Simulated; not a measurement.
# CuCl: electron bands

Nantokite (CuCl) in the cubic space group F4̄3m, a = 5.406 Å. The plot shows bands calculated with the PBEsol functional (a plane-wave cutoff of 588 eV and 12 × 12 × 12 k-points). Dots are the computed points. Zero is the top of the valence band.

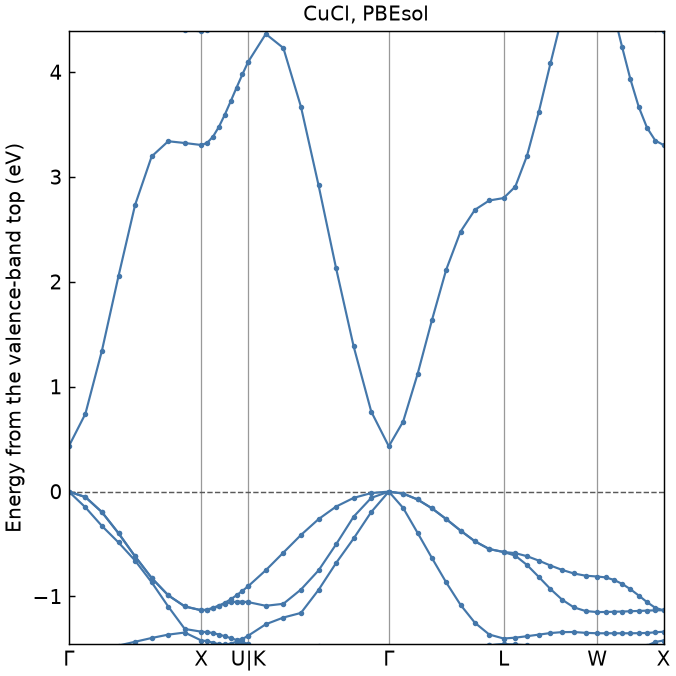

Both band edges lie at Γ on this path. The smallest gap on the path, 0.43 eV, is a vertical one to within 0.01 eV. PBEsol as a rule gives too small a gap, so the measured one is probably larger.

What the underlying runs cost (PBEsol, CuCl, 2 atoms, k-mesh 12×12×12, cutoff 588 eV), all on 4 threads of Arm Neoverse V2, shared host:

| run | dense mesh | wall time |
| --- | --- | --- |
| SCF | – | 2 s |
| SCF, dense-mesh levels and bands, from a saved state | 18×18×18 | 5.5 s |
